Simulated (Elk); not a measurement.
# Optical spectrum of TiS2, level by level

Settings are changed, step by step, from a base run on TiS2. The cell comes from an older database entry, whose edges can differ from later determinations, mostly by under a per cent.

Main program and level: Elk 11.2.3 (patched build); DFT, LDA, all-electron APW+lo, Dirac cores, scalar-relativistic bands, independent-particle optical response without local fields.

The database entry behind the starting cell is an old determination (1949), so it need not match the best structure at ambient conditions.

### 1. Set-up

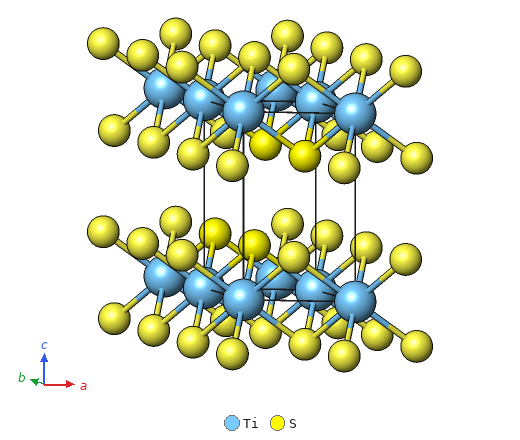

The starting structure, seen slightly off an axis (titanium blue, sulfur yellow). 1×2×1 cells are drawn. Some periodic images of atoms are drawn too.

### 2. Ground state

The self-consistent density comes first; it also tells whether there is a gap, which decides the occupations and the need for a Drude term.

This step: DFT, LDA, all-electron APW+lo, Dirac cores, scalar-relativistic bands, ground state (Elk 11.2.3 (patched build)).

The input, elk.in:

```
tasks
  0
  120

xctype
  3

nempty
  9

lorbcnd
  .true.

rgkmax
  7.0

swidth
  0.0018375

maxscl
  100

epsengy
  1e-05

sppath
  './'

avec
  6.447745537210 0.000000000000 0.000000000000
  -3.223872768605 5.583911432361 0.000000000000
  0.000000000000 0.000000000000 10.761990279744

atoms
  2
  'Ti.in'
  1
  0.000000000000 0.000000000000 0.000000000000   0.000 0.000 0.000
  'S.in'
  2
  0.666666666667 0.333333333333 0.750000000000   0.000 0.000 0.000
  0.333333333333 0.666666666667 0.250000000000   0.000 0.000 0.000

ngridk
  9 9 5
```

The run is started by

```console
OMP_NUM_THREADS=4 elk
```

Numbers of over 12 decimals in the logs are rounded to 6 here.

The log of the run:

```text
┌─────────────────────────┐
│ Elk code version 11.2.3 │
└─────────────────────────┘

All units are atomic (Hartree, Bohr, etc.)

┌─────────────────────────────────────────────────┐
│ Ground-state run starting from atomic densities │
└─────────────────────────────────────────────────┘

Lattice vectors :
   6.447745537       0.000000000       0.000000000
  -3.223872769       5.583911432       0.000000000
   0.000000000       0.000000000       10.76199028

Reciprocal lattice vectors :
  0.9744778653      0.5626150579      -0.000000000
[...]
valence                     :    24.00000000
 interstitial                :    4.818268561
 muffin-tins (core leakage)
  species : 1 (Ti)
[...]
species : 2 (S)
   atom 1                    :    14.43495532     (  0.7797261122E-04)
   atom 2                    :    14.43495532     (  0.7797261122E-04)
 total in muffin-tins        :    49.18173144
 total calculated charge     :    53.99907778
 total charge                :    54.00000000
 error                       :   0.9222216237E-03

┌──────────────────────────────┐
│ Self-consistent loop stopped │
└──────────────────────────────┘

Wrote STATE.OUT
[key lines of the parts left out:]
total energy                :     -1648.1607925280
```

The job ended after 12 s (4 threads of Arm Neoverse V2, shared host; peak memory 0.09 GiB; 42 s of CPU time).

This step gave:

| Quantity | Value |
| --- | --- |
| total energy | -1648 Ha |
| Fermi energy | 4.978 eV |
| DOS at the Fermi level | 0.7565 states/eV/cell |

There are states at the Fermi level within the smearing, so the occupations stay smeared and the carriers get a Drude term.

### 3. Independent particles

The spectrum is a sum over vertical transitions between filled and empty bands at the fixed density, so many empty bands are needed.

This step: DFT, LDA, all-electron APW+lo, Dirac cores, scalar-relativistic bands, independent-particle optical response without local fields (Elk 11.2.3 (patched build)).

Changes to elk.in since step 2:

```diff
@@ -1,4 +1,10 @@
 tasks
-  0
-  120
+  121
+
+optcomp
+  1 1
+  3 3
+
+intraband
+  .true.
 
@@ -17,9 +23,7 @@
 swidth
-  0.0018375
+  0.0055124
 
-maxscl
-  100
-
-epsengy
-  1e-05
+wplot
+  400 100 0
+  0.0 0.58799
```

The run is started by

```console
OMP_NUM_THREADS=4 elk
```

The log of the run:

```text
┌─────────────────────────────────┐
│ Elk code version 11.2.3 started │
└─────────────────────────────────┘

┌────────────────────┐
│ Current task : 121 │
└────────────────────┘
Info(checkmt): changed muffin-tin radius of species 1 (Ti) from   2.4000 to   2.3703
Info(checkmt): changed muffin-tin radius of species 2 (S) from   2.2000 to   2.1728

Info(dielectric):
 dielectric tensor written to EPSILON_ij.OUT
 optical conductivity written to SIGMA_ij.OUT
 plasma frequency written to PLASMA_ij.OUT
 for components
  i = 1, j = 1
  i = 3, j = 3

┌──────────────────┐
│ Elk code stopped │
└──────────────────┘
```

The job ended after 1 s (4 threads; peak memory 0.03 GiB; 3.9 s of CPU time).

Read-outs, printed or worked out from the files:

- Drude plasma energy, first axis: 1.636 eV

The Im ε has structure finer than the step of the table below, so its rows give means over 1 eV, whole bins alone (the curve runs from 0.32 to 16.0 eV). Peaks (eV: height): E ∥ x 0.4: 24.9, 1.3: 29.4, 4.4: 11.9; E ∥ z 1.1: 10.1, 1.7: 9.03, 3.9: 10.9, 8.9: 5.81.

Sum at mesh points, not converged in k. The Im ε by photon energy; means over each step:

```
photon energy (eV)  E ∥ x  E ∥ z
                 1   20.0   7.57
                 2   15.1   5.99
                 3   8.89   5.40
                 4   10.6   10.1
                 5   7.98   8.63
                 6   4.60   5.56
                 7   2.10   3.61
                 8   2.42   3.71
                 9   3.92   5.09
                10   4.34   4.19
                11   3.46   3.58
                12   2.94   3.18
                13   2.42   2.33
                14   1.77   1.64
                15   1.06  0.939
```

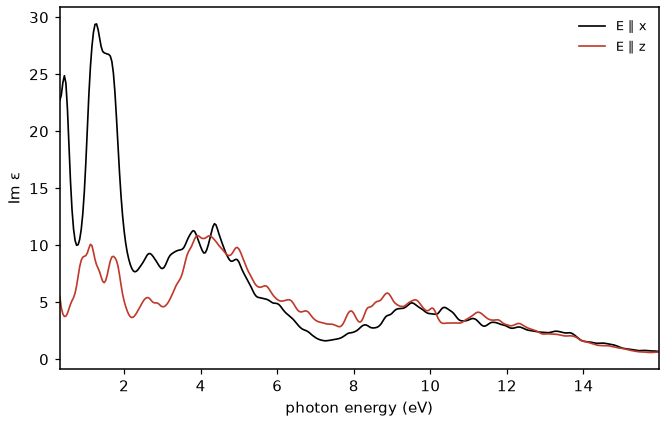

Im ε against photon energy.

### 4. Ground state with PBE

The potential changes, so the ground state is converged anew from the last density.

This step: DFT, PBE, all-electron APW+lo, Dirac cores, scalar-relativistic bands, ground state (Elk 11.2.3 (patched build)).

Changes to elk.in since step 3:

```diff
@@ -1,13 +1,7 @@
 tasks
-  121
-
-optcomp
-  1 1
-  3 3
-
-intraband
-  .true.
+  1
+  120
 
 xctype
-  3
+  20
 
@@ -23,7 +17,9 @@
 swidth
-  0.0055124
+  0.0018375
 
-wplot
-  400 100 0
-  0.0 0.58799
+maxscl
+  100
+
+epsengy
+  1e-05
```

The run is started by

```console
OMP_NUM_THREADS=4 elk
```

The log of the run:

```text
             :     -119.28091493898
 exchange                    :     -91.101266047791
 correlation                 :     -2.221950
 electron entropic           :    -0.22232520116733E-03
 total energy                :     -1650.9647947148

Density of states at Fermi energy :    20.52142717
 (states/Hartree/unit cell)

Estimated indirect band gap :   0.1144522614E-02
 from k-point 2 to k-point 1
Estimated direct band gap   :   0.1803145216E-01
 at k-point 32

Charges :
 core                        :    30.00000000
[...]
valence                     :    24.00000000
 interstitial                :    4.791037903
 muffin-tins (core leakage)
  species : 1 (Ti)
[...]
species : 2 (S)
   atom 1                    :    14.46548005     (  0.8435776532E-04)
   atom 2                    :    14.46548005     (  0.8435776532E-04)
 total in muffin-tins        :    49.20896210
 total calculated charge     :    53.99903693
 total charge                :    54.00000000
 error                       :   0.9630704146E-03

┌──────────────────────────────┐
│ Self-consistent loop stopped │
└──────────────────────────────┘

Wrote STATE.OUT
[key lines of the parts left out:]
total energy                :     -1652.3505609533
```

The job ended after 15 s (4 threads; peak memory 0.1 GiB).

Read-outs, printed or worked out from the files:

```
total energy           : -1652 Ha
Fermi energy           : 5.227 eV
DOS at the Fermi level : 0.6284 states/eV/cell
```

### 5. Functional PBE

The cell stays as it is, so only the potential changes with the functional.

This step: DFT, PBE, all-electron APW+lo, Dirac cores, scalar-relativistic bands, independent-particle optical response without local fields (Elk 11.2.3 (patched build)).

Changes to elk.in since step 4:

```diff
@@ -1,4 +1,10 @@
 tasks
-  1
-  120
+  121
+
+optcomp
+  1 1
+  3 3
+
+intraband
+  .true.
 
@@ -17,9 +23,7 @@
 swidth
-  0.0018375
+  0.0055124
 
-maxscl
-  100
-
-epsengy
-  1e-05
+wplot
+  400 100 0
+  0.0 0.58799
```

The run is started by

```console
OMP_NUM_THREADS=4 elk
```

The log of the run:

```text
┌─────────────────────────────────┐
│ Elk code version 11.2.3 started │
└─────────────────────────────────┘

Info(readinput): the functional depends on the density's gradient
 muffin-tin radial points multiplied by    2.00000
 (not where nrmtscf is given)

┌────────────────────┐
│ Current task : 121 │
└────────────────────┘
Info(checkmt): changed muffin-tin radius of species 1 (Ti) from   2.4000 to   2.3703
Info(checkmt): changed muffin-tin radius of species 2 (S) from   2.2000 to   2.1728

Info(dielectric):
 dielectric tensor written to EPSILON_ij.OUT
 optical conductivity written to SIGMA_ij.OUT
 plasma frequency written to PLASMA_ij.OUT
 for components
  i = 1, j = 1
  i = 3, j = 3

┌──────────────────┐
│ Elk code stopped │
└──────────────────┘
```

It took 1.1 s on 4 threads; peak memory 0.03 GiB.

Numbers from this step:

```
Drude plasma energy, first axis : 1.496 eV
```

The Im ε, E ∥ x has structure finer than the step of the table below, so its rows give means over 1 eV, whole bins alone (the curve runs from 0.32 to 16.0 eV). Peaks (eV: height): base run 0.4: 24.9, 1.3: 29.4, 4.4: 11.9; functional PBE 0.5: 23.4, 1.3: 27.5, 4.4: 11.9, 9.7: 4.94.

The runs together, line E ∥ x. The Im ε, E ∥ x by photon energy; means over each step:

| photon energy (eV) | base run | functional PBE |
| --- | --- | --- |
| 1 | 20.0 | 19.3 |
| 2 | 15.1 | 15.4 |
| 3 | 8.89 | 8.58 |
| 4 | 10.6 | 10.6 |
| 5 | 7.98 | 8.01 |
| 6 | 4.60 | 4.54 |
| 7 | 2.10 | 2.04 |
| 8 | 2.42 | 2.08 |
| 9 | 3.92 | 3.51 |
| 10 | 4.34 | 4.41 |
| 11 | 3.46 | 3.77 |
| 12 | 2.94 | 3.02 |
| 13 | 2.42 | 2.48 |
| 14 | 1.77 | 1.88 |
| 15 | 1.06 | 1.14 |

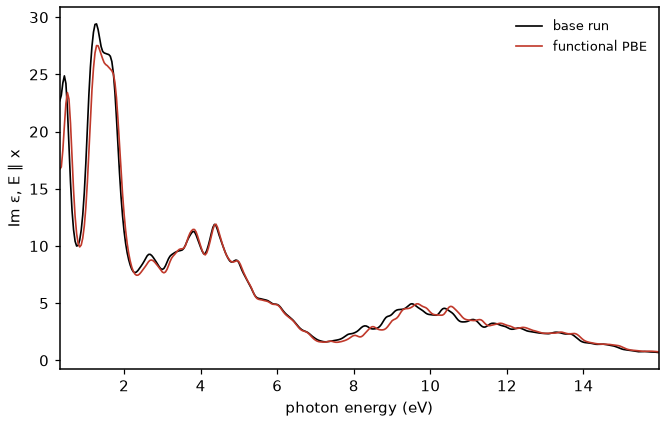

Im ε, E ∥ x, plotted against photon energy.

The Drude plasma energy along the first axis goes from 1.64 to 1.50 eV, at about the same cost with the bands' step included (this step alone took 1.1 s, against 1 s).

### 6. Ground state with TB-mBJ

This step: DFT, mBJ, all-electron APW+lo, Dirac cores, scalar-relativistic bands, ground state (Elk 11.2.3 (patched build)).

Changes to elk.in since step 5:

```diff
@@ -1,13 +1,10 @@
 tasks
-  121
-
-optcomp
-  1 1
-  3 3
-
-intraband
-  .true.
+  1
+  120
 
 xctype
-  20
+  100 208 12
+
+metagga
+  .true.
 
@@ -23,7 +20,9 @@
 swidth
-  0.0055124
+  0.0018375
 
-wplot
-  400 100 0
-  0.0 0.58799
+maxscl
+  100
+
+epsengy
+  1e-05
```

The run is started by

```console
OMP_NUM_THREADS=4 elk
```

The log of the run:

```text
0000000
 electron entropic           :    -0.18478068657731E-03
 total energy                :     -1555.7347646299

Density of states at Fermi energy :    16.92079732
 (states/Hartree/unit cell)

Estimated indirect band gap :   0.2277385429E-02
 from k-point 13 to k-point 1
Estimated direct band gap   :   0.3339092986E-02
 at k-point 1

Charges :
 core                        :    30.00000000
 valence                     :    24.00000000
 interstitial                :    4.790502525
 muffin-tins (core leakage)
  species : 1 (Ti)
[...]
interstitial                :    4.698607348
 muffin-tins (core leakage)
  species : 1 (Ti)
[...]
species : 2 (S)
   atom 1                    :    14.53484095     (  0.7758317688E-04)
   atom 2                    :    14.53484095     (  0.7758317688E-04)
 total in muffin-tins        :    49.30139265
 total calculated charge     :    53.99874499
 total charge                :    54.00000000
 error                       :   0.1255009410E-02

Tran-Blaha '09 constant c :    1.239538238

┌──────────────────────────────┐
│ Self-consistent loop stopped │
└──────────────────────────────┘

Wrote STATE.OUT
[key lines of the parts left out:]
total energy                :     -1558.6412737326
```

Elapsed: 2.3 min, on 4 threads; peak memory 0.21 GiB; 8.1 min of CPU time.

This step gave:

```
Fermi energy           : 5.397 eV
DOS at the Fermi level : 0.02718 states/eV/cell
```

### 7. Functional TB-mBJ

TB-mBJ opens gaps towards measured values at semilocal cost, and tends to narrow the bands.

This step: DFT, mBJ, all-electron APW+lo, Dirac cores, scalar-relativistic bands, independent-particle optical response without local fields (Elk 11.2.3 (patched build)).

Changes to elk.in since step 6:

```diff
@@ -1,4 +1,10 @@
 tasks
-  1
-  120
+  121
+
+optcomp
+  1 1
+  3 3
+
+intraband
+  .true.
 
@@ -20,9 +26,7 @@
 swidth
-  0.0018375
+  0.0055124
 
-maxscl
-  100
-
-epsengy
-  1e-05
+wplot
+  400 100 0
+  0.0 0.58799
```

The run is started by

```console
OMP_NUM_THREADS=4 elk
```

The log of the run:

```text
┌─────────────────────────────────┐
│ Elk code version 11.2.3 started │
└─────────────────────────────────┘

Info(readinput): parameters set by metagga option
 lmaxi : 2
 gmaxvr :    16.00000000
 nrmtscf :    3.000000000
 msmgmt : 4
 epspot :    1000000.000
 epsengy :   0.1000000000E-05
 rminall :   0.1000000000E-04

┌────────────────────┐
│ Current task : 121 │
└────────────────────┘
Info(checkmt): changed muffin-tin radius of species 1 (Ti) from   2.4000 to   2.3703
Info(checkmt): changed muffin-tin radius of species 2 (S) from   2.2000 to   2.1728

Info(dielectric):
 dielectric tensor written to EPSILON_ij.OUT
 optical conductivity written to SIGMA_ij.OUT
 plasma frequency written to PLASMA_ij.OUT
 for components
  i = 1, j = 1
  i = 3, j = 3

┌──────────────────┐
│ Elk code stopped │
└──────────────────┘
```

Run time: 1.1 s. Hardware: 4 threads; peak memory 0.06 GiB; 4.4 s of CPU time.

Read-outs, printed or worked out from the files:

| Item | Value |
| --- | --- |
| Drude plasma energy, first axis | 0.8490 eV |

TB-mBJ gaps from this build of Elk lie 0.1 to 0.25 eV off published all-electron values in test cases.

The Im ε, E ∥ x has structure finer than the step of the table below, so its rows give means over 1 eV, whole bins alone (the curve runs from 0.32 to 16.0 eV). Peaks (eV: height): base run 0.4: 24.9, 1.3: 29.4, 4.4: 11.9; functional TB-mBJ 0.9: 14.1, 1.9: 20.1, 3.7: 13.8, 11.3: 4.72.

The runs together, line E ∥ x. The Im ε, E ∥ x by photon energy; means over each step:

| photon energy (eV) | base run | functional TB-mBJ |
| --- | --- | --- |
| 1 | 20.0 | 10.1 |
| 2 | 15.1 | 16.0 |
| 3 | 8.89 | 8.69 |
| 4 | 10.6 | 12.1 |
| 5 | 7.98 | 8.09 |
| 6 | 4.60 | 4.20 |
| 7 | 2.10 | 1.75 |
| 8 | 2.42 | 1.14 |
| 9 | 3.92 | 1.81 |
| 10 | 4.34 | 3.98 |
| 11 | 3.46 | 4.36 |
| 12 | 2.94 | 3.41 |
| 13 | 2.42 | 2.80 |
| 14 | 1.77 | 2.25 |
| 15 | 1.06 | 1.44 |

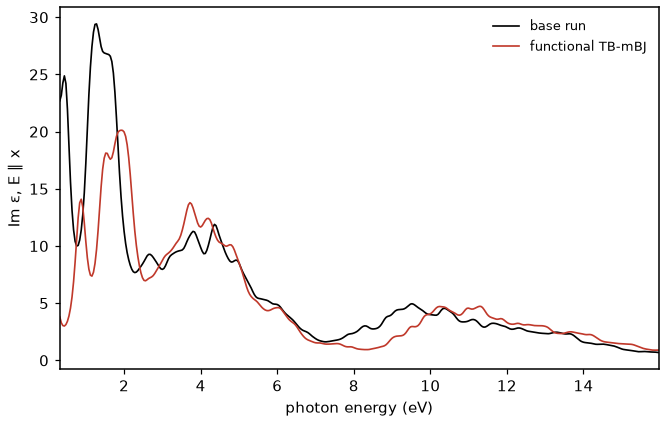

Im ε, E ∥ x, plotted against photon energy.

The Drude plasma energy along the first axis goes from 1.64 to 0.849 eV, at 11 times the base run's time with the bands' step included (this step alone took 1.1 s, against 1 s).

### 8. Cost and result

Times include the step that made the bands; memory is that of the last step alone.

Times are for 4 threads of Arm Neoverse V2, shared host. Results by setting:

```
no.                    run  Drude plasma energy, first axis (eV)     time  memory (GiB)
  1  independent particles                                 1.636     13 s          0.03
  2         functional PBE                                 1.496     16 s          0.03
  3      functional TB-mBJ                                0.8490  2.3 min          0.06
```

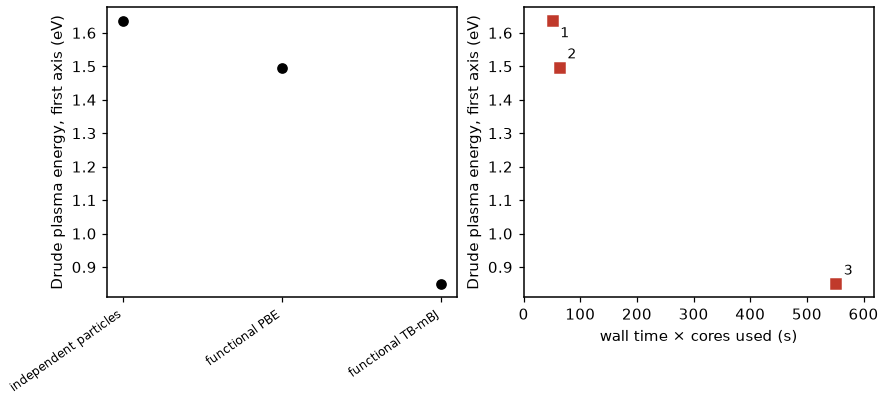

The series as plots; the last panel sets the first result against cost, with the runs numbered as in the table.

### 9. Summary of results

```yaml
drude_plasma_energy_first_axis: 1.64 eV
```

**Reading.** The Drude plasma energy along the first axis moves most in “functional TB-mBJ” (-48 %) and “functional PBE” (-9 %). Along x the bare Drude plasma energy is 1.6 eV; Re ε first rises through zero at 0.22 eV, far lower, because interband transitions screen the carriers. Im ε is 32 there, so the loss peak at that energy is weak. Across the runs of step 8 the Drude plasma energy, first axis runs from 0.849 eV (functional TB-mBJ) to 1.64 eV (independent particles), while the wall time spans a factor of 11. The carriers' damping of 0.15 eV is typed, not computed; at 0.8 eV the carriers give 8 % of Im ε along the first axis; the rest comes from the sum over bands, which at low energy also holds close bands and the noise of the mesh. The run has no spin polarisation; magnetic order or correlation, untested here, could change the spectrum. In the base run the sum runs over mesh points 0.24 Å⁻¹ apart with no interpolation, so peaks are partly noise of the mesh, and the Drude plasma energy, a sum over the Fermi surface, isn't converged.

[Machine, clock and banner lines and Python warnings are left out of the logs.]

[Logs are printed without paths, hosts, clocks, repeated set-up lines and the standing remarks that a program may print on its own settings, such as how far it seeks lower states.]

[Hosts, paths, dates, database ids (printed as entryN), source tags and the programs' standing remarks are cut or masked in the printed files.]
